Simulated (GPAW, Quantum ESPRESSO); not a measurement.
# CdS (Hawleyite, F-43m): the S K absorption edge, part 4 of 4

Aim: the S K edge of CdS (Hawleyite, F-43m) by two routes, a Lanczos recursion (XSpectra) and a sum over empty bands (GPAW), to see which features are robust.

Quantum ESPRESSO 7.5 and GPAW 26.7.0; core-hole supercells, plane-wave PAW PBE.

So far. Step 12 (Ground state of the crystal (GPAW)): The mesh shows a gap of 1.13 eV, so the hole is first treated in a charged cell, without the excited electron. Step 13 (Spectrum without a core hole, S atom 2 (GPAW)): Main maxima below 24 eV (height): 3.5 eV (1.86), 4.5 eV (1.71), 6.3 eV (1.85) and 15.2 eV (1.25). 

### 15. Spectrum with FCH, S atom 2 (GPAW)

Level of this step: X-ray absorption from dipole matrix elements to empty bands, plane-wave PAW PBE (GPAW).

The holes are 5.8 Å apart. The excited electron is left out and a uniform background balances the charge. After the field has converged, empty bands are computed with the density fixed and the dipole matrix elements are summed.

Input file xas.py:

```python
import numpy as np
from ase import Atoms
from ase.parallel import parprint, paropen
from gpaw import GPAW, PW, FermiDirac, Mixer, MixerDif, setup_paths
from gpaw.test import gen
setup_paths.insert(0, '.')
gen('S', name='fch1s', xcname='PBE', corehole=(1, 0, 1), write_xml=True)
from gpaw.mpi import world
world.barrier()

atoms = Atoms('Cd4S4',
    cell=[[0, -5.833, 0],
     [-5.833, 0, 0],
     [0, 0, -5.833]],
    scaled_positions=[[0, 0, 0],
     [0.5, 0, 0.5],
     [0, 0.5, 0.5],
     [0.5, 0.5, 0],
     [0.25, 0.25, 0.25],
     [0.75, 0.25, 0.75],
     [0.25, 0.75, 0.75],
     [0.75, 0.75, 0.25]],
    pbc=True)
atoms.calc = calc = GPAW(legacy_gpaw=True, mode=PW(500), xc='PBE', setups={4: 'fch1s'},
    kpts={'size': (3, 3, 3), 'gamma': True}, occupations=FermiDirac(0.02),
    charge=0, mixer=Mixer(0.1, 5, 50), maxiter=150,
    convergence={'density': 0.0001}, txt='scf.txt')
energy = atoms.get_potential_energy() + calc.get_reference_energy()
ef = calc.get_fermi_level()
out = dict(energy=energy, fermi=ef, forces=atoms.get_forces().tolist())
parprint(f'all-electron energy {energy:.4f} eV, Fermi level {ef:.4f} eV')
ev = np.array([[calc.get_eigenvalues(k, s) for k in range(len(calc.get_ibz_k_points()))] for s in range(calc.get_number_of_spins())])
out['homo'], out['lumo'], out['counts'] = ev[ev < ef].max(), ev[ev > ef].min(), sorted(set((ev < ef).sum((0, 2)).tolist()))
out['filled'] = (ev[:, 0] < ef).sum(1).tolist()

from ase.units import Ha
from gpaw.xas import dipole_matrix_elements
nb = int(calc.get_number_of_electrons() / 2) + 121
top, nb = nb, nb + 8 + nb // 12
nscf = calc.fixed_density(kpts={'size': (4, 4, 4), 'gamma': True}, nbands=nb,
    convergence={'bands': top, 'eigenstates': 1e-5}, maxiter=60, txt='nscf.txt')
cell = atoms.cell.array
ops = [cell.T @ U.T @ np.linalg.inv(cell.T) for U in nscf.wfs.kd.symmetry.op_scc]
filled = [36]  # bands filled in the ground state, by spin
E = np.arange(-6, 34, 0.1)
fwhm = np.interp(E, [4, 25], [0.9, 3.5])
Y, X, zero, highest = 0, 0, 1e9, 1e9
for spin in range(nscf.get_number_of_spins()):
    wfs = nscf.wfs
    A = dipole_matrix_elements(wfs.setups[4])
    eps = np.zeros((wfs.kd.nibzkpts, nb))
    d = np.zeros((3, A.shape[1], wfs.kd.nibzkpts, nb), complex)
    for kpt in wfs.kpt_u:
        if kpt.s == spin and 4 in kpt.P_ani:
            eps[kpt.k] = kpt.eps_n * Ha
            d[:, :, kpt.k] = (kpt.weight * wfs.nspins / 2) ** 0.5 * np.inner(A, kpt.P_ani[4])
    world.sum(eps)
    world.sum(d)
    T = np.einsum('amkn,bmkn->abkn', d, d.conj()).real
    T = sum(np.einsum('ai,ijkn,bj->abkn', R, T, R) for R in ops) / len(ops)
    empty = np.ones_like(eps, bool) & (np.arange(nb) >= filled[spin])
    zero, highest = min(zero, eps[empty].min()), min(highest, eps[:, top - 1].min())
    lines = [(eps, T, empty)] if spin == 0 else lines + [(eps, T, empty)]
for eps, T, empty in lines:
    f = np.einsum('aakn->akn', T).reshape(3, -1)
    x = eps.ravel() - zero
    w = np.interp(x, E, fwhm) / 2.35482
    g = np.exp(-0.5 * ((E[:, None] - x) / w) ** 2) / (w * (2 * np.pi) ** 0.5)
    Y = Y + (f * empty.ravel()) @ g.T
    X = X + (f * ~empty.ravel()) @ g.T
out.update(E=E.round(2).tolist(), xas=Y.tolist(), xes=X.tolist(), zero=zero, valid=highest - zero, nk=len(eps), nb=nb)
for i in range(0, len(E), 10):
    parprint(f'{E[i]:7.2f}', *(f'{v:10.3e}' for v in Y[:, i]))
import json
with paropen('out.json', 'w') as f:
    json.dump(out, f)
```

Run with:

```sh
$ OMP_NUM_THREADS=1 mpirun -n 4 gpaw python xas.py
```

Numbers of over 12 decimals in the logs are rounded to 6 here.

Output:

```text
Input parameters:
  convergence: {density: 0.0001}
  kpts: {gamma: True,
         size: (3, 3, 3)}
  maxiter: 150
  mixer: {backend: pulay,
          beta: 0.1,
          method: separate,
          nmaxold: 5,
          weight: 50}
  mode: {ecut: 500.0,
         name: pw}
  occupations: {fixmagmom: False,
                name: fermi-dirac,
                width: 0.02}
  setups: {4: fch1s}
  xc: PBE

Initialize ...

[... PAW data sets ...]

Reference energy: -649628.807107  # eV

Spin-paired calculation

[... convergence settings ...]
Symmetries present (total): 6
  [... symmetry matrices ...]

27 k-points: 3 x 3 x 3 Monkhorst-Pack grid
6 k-points in the irreducible part of the Brillouin zone
       k-points in crystal coordinates                weights
   0:     0.00000000    0.00000000    0.00000000          1/27
   1:     0.33333333    0.00000000   -0.33333333          6/27
   2:     0.33333333    0.00000000    0.00000000          6/27
   3:     0.33333333    0.33333333   -0.33333333          6/27
   4:     0.33333333    0.33333333    0.00000000          6/27
   5:     0.33333333    0.33333333    0.33333333          2/27

Wave functions: Plane wave expansion
  Cutoff energy: 500.000 eV
  Number of coefficients (min, max): 5025, 5046
  Pulay-stress correction: 0.000000 eV/Ang^3 (de/decut=0.000000)
  Using FFTW library
  Wavefunction extrapolation:
    Improved wavefunction reuse through dual PAW basis

Occupation numbers: Fermi-Dirac:
  width: 0.0200  # eV

Eigensolver
   Davidson(niter=2)

Densities:
  Coarse grid: 32*32*32 grid
  Fine grid: 64*64*64 grid
  Total Charge: 1.000000

Density mixing:
  Method: separate
  Backend: pulay
  Linear mixing parameter: 0.1
  old densities: 5
  Width of damping distribution: 1.1
  Damping of long wavelength oscillations: 50

[... Hamiltonian set-up ...]
Number of atoms: 8
Number of atomic orbitals: 52
Number of bands in calculation: 48
Number of valence electrons: 72
Bands to converge: occupied

... initialized

Initializing position-dependent things.

Density initialized from atomic densities
Creating initial wave functions:
  48 bands from LCAO basis set

                     Cd
            Cd
                S
             Cd
       S
                   Cd
         S
               S

Atomic positions and initial magnetic moments

Positions:
   0 Cd     0.000000    0.000000    0.000000    ( 0.0000,  0.0000,  0.0000)
   1 Cd     0.000000   -2.916500   -2.916500    ( 0.0000,  0.0000,  0.0000)
   2 Cd    -2.916500    0.000000   -2.916500    ( 0.0000,  0.0000,  0.0000)
   3 Cd    -2.916500   -2.916500    0.000000    ( 0.0000,  0.0000,  0.0000)
   4 S     -1.458250   -1.458250   -1.458250    ( 0.0000,  0.0000,  0.0000)
   5 S     -1.458250   -4.374750   -4.374750    ( 0.0000,  0.0000,  0.0000)
   6 S     -4.374750   -1.458250   -4.374750    ( 0.0000,  0.0000,  0.0000)
   7 S     -4.374750   -4.374750   -1.458250    ( 0.0000,  0.0000,  0.0000)

Unit cell:
           periodic     x           y           z      points  spacing
  1. axis:    yes    0.000000   -5.833000    0.000000    32     0.1823
  2. axis:    yes   -5.833000    0.000000    0.000000    32     0.1823
  3. axis:    yes    0.000000    0.000000   -5.833000    32     0.1823

  Lengths:   5.833000   5.833000   5.833000
  Angles:   90.000000  90.000000  90.000000

Effective grid spacing dv^(1/3) = 0.1823

iter:   1   -46.316739
iter:   2   -44.495115   -1.52  -1.11
iter:   3   -41.706010   -0.92  -1.18
iter:   4   -41.706332   -2.35  -1.49
iter:   5   -41.874881   -2.31  -1.48
iter:   6   -42.394807   -1.16  -1.44
iter:   7   -41.961640   -2.46  -1.74
iter:   8   -41.674111   -2.11  -1.91
iter:   9   -41.642450   -2.67  -2.32
iter:  10   -41.639028c  -2.72  -2.54
iter:  11   -41.635622c  -3.85  -2.83
iter:  12   -41.635679c  -4.51  -3.11
iter:  13   -41.635622c  -4.97  -3.16
iter:  14   -41.635609c  -6.30  -3.53
iter:  15   -41.635594c  -5.75  -3.70
iter:  16   -41.635593c  -6.99  -4.19c
iter:  17   -41.635592c  -6.86  -4.39c
iter:  18   -41.635592c  -7.66c -4.45c

Converged after 18 iterations.

Dipole moment: (0.289488, 0.289488, 0.289488) |e|*Ang

Energy contributions relative to reference atoms: (reference = -649628.807107)

Kinetic:        +58.490732
Potential:      -68.228966
External:        +0.000000
XC:             -32.081891
Entropy (-ST):   -0.000000
Local:           +0.184533
SIC:             +0.000000
--------------------------
Free energy:    -41.635592
Extrapolated:   -41.635592

Showing only first 2 kpts
 Kpt  Band  Eigenvalues  Occupancy
  0    34      3.34240    2.00000
  0    35      3.34240    2.00000
  0    36      4.48669    0.00000
  0    37      7.26675    0.00000

  1    34      2.50895    2.00000
  1    35      3.11980    2.00000
  1    36      6.55518    0.00000
[...]
Fermi level: 3.79711

Gap: 1.144 eV
Transition (v -> c):
  (s=0, k=0, n=35, [0.00, 0.00, 0.00]) -> (s=0, k=0, n=36, [0.00, 0.00, 0.00])
No difference between direct/indirect transitions

Forces in eV/Ang:
  0 Cd    0.65675    0.65675    0.65675
  1 Cd    0.65675   -0.65674   -0.65674
  2 Cd   -0.65674    0.65675   -0.65674
  3 Cd   -0.65674   -0.65674    0.65675
  4 S     0.00001    0.00001    0.00001
  5 S    -0.00001   -0.00000   -0.00000
  6 S    -0.00000   -0.00001   -0.00000
  7 S    -0.00000   -0.00000   -0.00001
Scalar-relativistic atomic PBE calculation for S (Sulfur, Z=16)
Core hole in 1s state (1s occupation: 1.0)
450 radial gridpoints.
|------------------------------------------------|
|------------------------------------------------|
[... the atom generator's iteration count ...]

Energy contributions:
-------------------------
Kinetic:     +308.185547
XC:           -20.950884
Potential:   -594.586668
-------------------------
Total:       -307.352006

state      eigenvalue         ekin         rmax
-----------------------------------------------
1s^1.0 :   -94.934283   126.064227        0.062
2s^2.0 :    -9.388817    20.721762        0.372
2p^6.0 :    -7.534702    20.423216        0.303
3s^2.0 :    -1.143740     3.483173        1.293
3p^4.0 :    -0.718992     2.793039        1.390
-----------------------------------------------
(units: Bohr and Hartree)

Generating PAW setup
Kinetic energy of the core from tauc = 290.824512
Cutoffs:
rc(s)=1.840
rc(p)=1.850
rc(d)=1.700
rc(vbar)=1.720
rc(comp)=1.430
rc(nct)=1.850

Kinetic energy of the core states: 290.047046
Charge: 1.0
Core electrons: 9.0
Valence electrons: 6.0
Pseudo-core charge: 0.024184
Shape function alpha=4.890
Pseudo-electron charge 6.375793
state    eigenvalue         norm
--------------------------------
3s(2) :    -1.143740     1.241181
*s    :    -0.143740
3p(4) :    -0.718992     0.967312
*p    :     0.281008
*d    :     0.000000
--------------------------------

Diagonalizing with gridspacing h=0.050

state   all-electron     PAW
-------------------------------
3s:      -1.143740    -1.144551
3p:      -0.718992    -0.719674
*d:                   -0.150764
*f:                   -0.016520
-------------------------------
all-electron energy -649670.4427 eV, Fermi level 3.7971 eV
[...]
31.00  2.478e-06  2.478e-06  2.478e-06
  32.00  2.444e-06  2.444e-06  2.444e-06
  33.00  2.367e-06  2.367e-06  2.367e-06
```

The S K spectrum, S atom 2, full core hole (charged cell) (energy from the lowest empty level; intensity scaled to a mean of 1 over the first 20 eV):

| E (eV) | intensity |
| --- | --- |
| -2.0 | 0.00 |
| -0.5 | 0.00 |
| 1.0 | 0.20 |
| 2.5 | 1.41 |
| 4.0 | 1.76 |
| 5.5 | 1.34 |
| 7.0 | 1.45 |
| 8.5 | 0.80 |
| 10.0 | 0.49 |
| 11.5 | 0.54 |
| 13.0 | 1.11 |
| 14.5 | 1.41 |
| 16.0 | 1.06 |
| 17.5 | 0.70 |
| 19.0 | 0.67 |
| 20.5 | 0.81 |
| 22.0 | 0.87 |
| 23.5 | 1.08 |
| 25.0 | 1.29 |
| 26.5 | 1.27 |
| 28.0 | 1.12 |
| 29.5 | 1.05 |
| 31.0 | 1.08 |

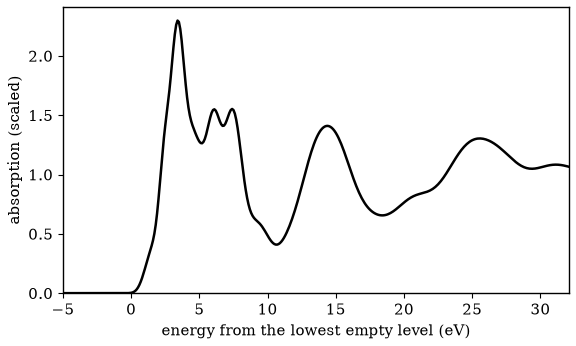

The S K edge, S atom 2, full core hole (charged cell): main maxima at 3.4, 6.1 and 7.4 eV.

Main maxima below 24 eV (height): 3.4 eV (2.30), 6.1 eV (1.55), 7.4 eV (1.55) and 14.4 eV (1.41). 

The hole costs E(hole) − E(ground) = 2477.77 eV, and the lowest empty level of the hole cell on the spectrum's mesh lies at 4.49 eV, which puts the zero at 2482.26 eV. With the free-atom term of -16.94 eV for this edge, the photon energy is 2465.32 eV.

### 16. Excitation energy, S atom 2 (GPAW)

With the excited electron kept in the cell the system stays neutral, and the energy difference is an excitation energy by itself. In a small cell that electron takes up a good share of the lowest empty band, or all of one, which shifts the value from the true onset.

Changed against the first core-hole run: core hole to XCH, with the smearing that suits a partly filled band.

Input file scf.py:

```python
import numpy as np
from ase import Atoms
from ase.parallel import parprint, paropen
from gpaw import GPAW, PW, FermiDirac, Mixer, MixerDif, setup_paths
from gpaw.test import gen
setup_paths.insert(0, '.')
gen('S', name='fch1s', xcname='PBE', corehole=(1, 0, 1), write_xml=True)
from gpaw.mpi import world
world.barrier()

atoms = Atoms('Cd4S4',
    cell=[[0, -5.833, 0],
     [-5.833, 0, 0],
     [0, 0, -5.833]],
    scaled_positions=[[0, 0, 0],
     [0.5, 0, 0.5],
     [0, 0.5, 0.5],
     [0.5, 0.5, 0],
     [0.25, 0.25, 0.25],
     [0.75, 0.25, 0.75],
     [0.25, 0.75, 0.75],
     [0.75, 0.75, 0.25]],
    pbc=True)
atoms.calc = calc = GPAW(legacy_gpaw=True, mode=PW(500), xc='PBE', setups={4: 'fch1s'},
    kpts={'size': (3, 3, 3), 'gamma': True}, occupations=FermiDirac(0.04),
    charge=-1, mixer=Mixer(0.1, 5, 50), maxiter=150,
    convergence={'density': 0.0001}, txt='scf.txt')
energy = atoms.get_potential_energy() + calc.get_reference_energy()
ef = calc.get_fermi_level()
out = dict(energy=energy, fermi=ef, forces=atoms.get_forces().tolist())
parprint(f'all-electron energy {energy:.4f} eV, Fermi level {ef:.4f} eV')
ev = np.array([[calc.get_eigenvalues(k, s) for k in range(len(calc.get_ibz_k_points()))] for s in range(calc.get_number_of_spins())])
out['homo'], out['lumo'], out['counts'] = ev[ev < ef].max(), ev[ev > ef].min(), sorted(set((ev < ef).sum((0, 2)).tolist()))
out['filled'] = (ev[:, 0] < ef).sum(1).tolist()
import json
with paropen('out.json', 'w') as f:
    json.dump(out, f)
```

Run with:

```sh
$ OMP_NUM_THREADS=1 mpirun -n 4 gpaw python scf.py
```

Output:

```text
Input parameters:
  charge: -1
  convergence: {density: 0.0001}
  kpts: {gamma: True,
         size: (3, 3, 3)}
  maxiter: 150
  mixer: {backend: pulay,
          beta: 0.1,
          method: separate,
          nmaxold: 5,
          weight: 50}
  mode: {ecut: 500.0,
         name: pw}
  occupations: {fixmagmom: False,
                name: fermi-dirac,
                width: 0.04}
  setups: {4: fch1s}
  xc: PBE

[...]
3s(2) :    -1.143740     1.241181
*s    :    -0.143740
3p(4) :    -0.718992     0.967312
*p    :     0.281008
*d    :     0.000000
--------------------------------

Diagonalizing with gridspacing h=0.050

state   all-electron     PAW
-------------------------------
3s:      -1.143740    -1.144551
3p:      -0.718992    -0.719674
*d:                   -0.150764
*f:                   -0.016520
-------------------------------
all-electron energy -649664.4695 eV, Fermi level 6.3023 eV
[key lines of the parts left out:]
Converged after 17 iterations.
Dipole moment: (0.186465, 0.186465, 0.186465) |e|*Ang
Free energy:    -35.669871
Fermi level: 6.30232
```

The total-energy difference is 2483.74 eV. With the free-atom term of -16.94 eV for this edge, the photon energy is 2466.80 eV.

### 17. The two programs side by side

The line shapes differ (Lorentzian half width 0.4 eV up to 4 eV, rising linearly to 1.75 eV at 25 eV (not a setting of the program: the run's 0.4 eV curve was folded afterwards with a further Lorentzian above 4 eV), against Gaussian full width 0.9 eV up to 4 eV, rising linearly to 3.5 eV at 25 eV), so both get a further Gaussian of 1.5 eV full width before they are compared; the Lorentzian tails remain.

| E (eV) | XSpectra | GPAW |
| --- | --- | --- |
| -2.00 | 0.07 | 0.00 |
| -1.25 | 0.09 | 0.00 |
| -0.50 | 0.12 | 0.01 |
| 0.25 | 0.21 | 0.07 |
| 1.00 | 0.40 | 0.27 |
| 1.75 | 0.76 | 0.71 |
| 2.50 | 1.26 | 1.36 |
| 3.25 | 1.63 | 1.84 |
| 4.00 | 1.63 | 1.76 |
| 4.75 | 1.45 | 1.47 |
| 5.50 | 1.38 | 1.40 |
| 6.25 | 1.37 | 1.45 |
| 7.00 | 1.33 | 1.44 |
| 7.75 | 1.19 | 1.27 |
| 8.50 | 0.95 | 0.91 |
| 9.25 | 0.77 | 0.64 |
| 10.00 | 0.67 | 0.51 |
| 10.75 | 0.64 | 0.48 |
| 11.50 | 0.71 | 0.58 |
| 12.25 | 0.84 | 0.81 |
| 13.00 | 1.01 | 1.08 |
| 13.75 | 1.13 | 1.29 |
| 14.50 | 1.18 | 1.35 |
| 15.25 | 1.13 | 1.25 |
| 16.00 | 1.02 | 1.06 |
| 16.75 | 0.91 | 0.87 |
| 17.50 | 0.83 | 0.73 |
| 18.25 | 0.79 | 0.68 |
| 19.00 | 0.78 | 0.69 |
| 19.75 | 0.80 | 0.74 |
| 20.50 | 0.83 | 0.80 |
| 21.25 | 0.86 | 0.84 |
| 22.00 | 0.87 | 0.89 |
| 22.75 | 0.91 | 0.97 |
| 23.50 | 0.98 | 1.08 |
| 24.25 | 1.05 | 1.20 |
| 25.00 | 1.10 | 1.27 |
| 25.75 | 1.12 | 1.29 |
| 26.50 | 1.11 | 1.26 |
| 27.25 | 1.08 | 1.20 |
| 28.00 | 1.04 | 1.13 |
| 28.75 | 1.00 | 1.08 |
| 29.50 | 0.99 | 1.06 |
| 30.25 | 1.00 | 1.07 |
| 31.00 | 1.01 | 1.08 |
| 31.75 | 1.00 | 1.08 |

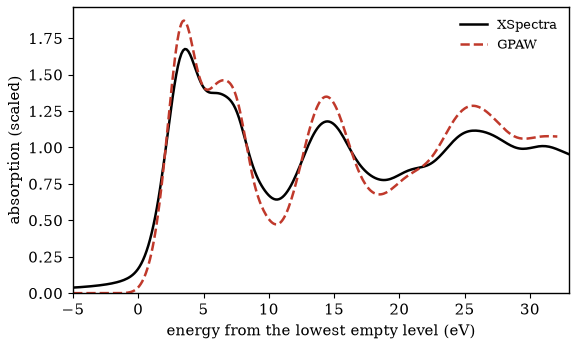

XSpectra and GPAW after a common extra broadening.

|  | XSpectra | GPAW |
| --- | --- | --- |
| k mesh of the spectrum | 4×4×4 | 4×4×4 |
| cutoff (eV) | 599 | 500 |
| highest intensity below 16 eV after the common broadening, eV (height) | 3.6 (1.68) | 3.5 (1.87) |
| zero, corrected photon energy (eV) | 2465.8 | 2465.3 |
| core time, hole field and spectrum | 3.8 min | – |

### 18. What the core hole does

XSpectra's curves. Both curves are counted from their own zero, so only the shift of weight within the empty states shows.

| E (eV) | no hole | FCH |
| --- | --- | --- |
| -2.0 | 0.04 | 0.04 |
| -1.0 | 0.06 | 0.06 |
| 0.0 | 0.10 | 0.11 |
| 1.0 | 0.25 | 0.32 |
| 2.0 | 0.67 | 0.80 |
| 3.0 | 1.28 | 1.63 |
| 4.0 | 1.42 | 1.55 |
| 5.0 | 1.38 | 1.30 |
| 6.0 | 1.67 | 1.59 |
| 7.0 | 1.41 | 1.33 |
| 8.0 | 1.18 | 1.20 |
| 9.0 | 1.39 | 0.72 |
| 10.0 | 0.53 | 0.60 |
| 11.0 | 0.54 | 0.51 |
| 12.0 | 0.57 | 0.67 |
| 13.0 | 1.04 | 1.12 |
| 14.0 | 1.39 | 1.43 |
| 15.0 | 0.99 | 1.41 |
| 16.0 | 1.57 | 0.99 |
| 17.0 | 0.87 | 0.85 |
| 18.0 | 0.60 | 0.77 |
| 19.0 | 0.73 | 0.63 |
| 20.0 | 0.75 | 0.86 |
| 21.0 | 0.80 | 1.06 |
| 22.0 | 0.69 | 0.69 |
| 23.0 | 0.63 | 0.80 |
| 24.0 | 0.87 | 1.15 |
| 25.0 | 1.39 | 1.60 |
| 26.0 | 1.11 | 1.28 |
| 27.0 | 1.39 | 1.46 |
| 28.0 | 0.96 | 1.21 |
| 29.0 | 0.85 | 0.79 |
| 30.0 | 1.08 | 0.97 |
| 31.0 | 1.13 | 1.30 |
| 32.0 | 1.07 | 0.99 |

With each curve scaled to its own mean, the area from −2 to 6 eV with the hole is 6.6 against 6.1, and the centre of weight from −1 to 20 eV moves by -0.1 eV (first and strongest maxima below 20 eV: 3.6 eV (1.63), 4.5 eV (1.65) and 6.4 eV (1.74) without the hole, 3.4 eV (1.91), 6.1 eV (1.62) and 7.4 eV (1.65) with it); the shape changes all the same, by 21 % r.m.s.

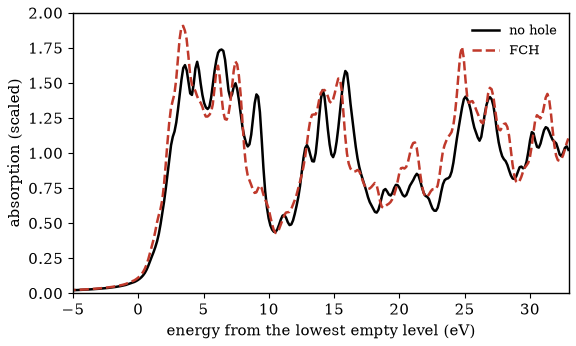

The S K edge with and without the core hole, each from its own zero; the highest intensity below 16 eV lies at 3.4 eV with the hole.

### 19. What came out

- absorber and edge: S K, atom 2 of the ground-state input (counted from 1)
- surroundings: 4 Cd at 2.53 Å (tetrahedral, site symmetry -43m)
- highest intensity below 16 eV (XSpectra, narrow line): 3.4 eV above the zero, height 1.91
- photon energy of the zero, with the added terms: 2465.8 eV (raw 2482.7 eV; uncertain by a few eV)

**Reading.** The two programs agree closely: 11 % r.m.s. remains over the first 14 eV after a relative shift of 0.0 eV, and their photon-energy zeros differ by 0.5 eV. What differs may come from the PAW partial waves, meshes, cutoffs and line shapes. In XSpectra the S K edge of atom 2, with 4 Cd at 2.53 Å (tetrahedral, site symmetry -43m), has its highest intensity of the first 16 eV at 3.4 eV above the zero, near 2469 eV in photon energy (uncertain by a few eV), 1.9 times the mean level of the first 20 eV (Lorentzian half width 0.4 eV). In XSpectra: With each curve scaled to its own mean, the area from −2 to 6 eV with the hole is 6.6 against 6.1, and the centre of weight from −1 to 20 eV moves by -0.1 eV (first and strongest maxima below 20 eV: 3.6 eV (1.63), 4.5 eV (1.65) and 6.4 eV (1.74) without the hole, 3.4 eV (1.91), 6.1 eV (1.62) and 7.4 eV (1.65) with it); the shape changes all the same, by 21 % r.m.s. In GPAW: With each curve scaled to its own mean, the area from −2 to 6 eV with the hole is 6.8 against 6.3, and the centre of weight from −1 to 20 eV moves by -0.1 eV (first and strongest maxima below 20 eV: 3.5 eV (1.86), 4.5 eV (1.71) and 6.3 eV (1.85) without the hole, 3.4 eV (2.30), 6.1 eV (1.55) and 7.4 eV (1.55) with it); the shape changes all the same, by 19 % r.m.s. In XSpectra the neutral-cell energy lies +1.5 eV from the charged-cell zero, a gap made of the charged-cell error and of where the added electron settles. In GPAW the neutral-cell energy lies +1.5 eV from the charged-cell zero, a gap made of the charged-cell error and of where the added electron settles. The holes are only 5.8 Å apart, so the shape is probably not converged with cell size; no larger cell was run here. The structure is a published determination, not relaxed.

[Banner, clock and machine lines of the logs are left out without a mark of their own.]

[Logs are printed without paths, hosts, clocks, repeated set-up lines and the standing remarks that a program may print on its own settings, such as how far it seeks lower states.]

[Hosts, paths, dates, database ids (printed as entryN), source tags and the programs' standing remarks are cut or masked in the printed files.]

[Lists of maxima count a maximum above −3 eV only where it reaches 4 % of the highest in the window and stands out from its surroundings by 2 % of it (1.5 % where it reaches 55 %); shoulders and weaker maxima are passed over, and of the rest the first, up to two pre-edge ones and the few strongest are named.]
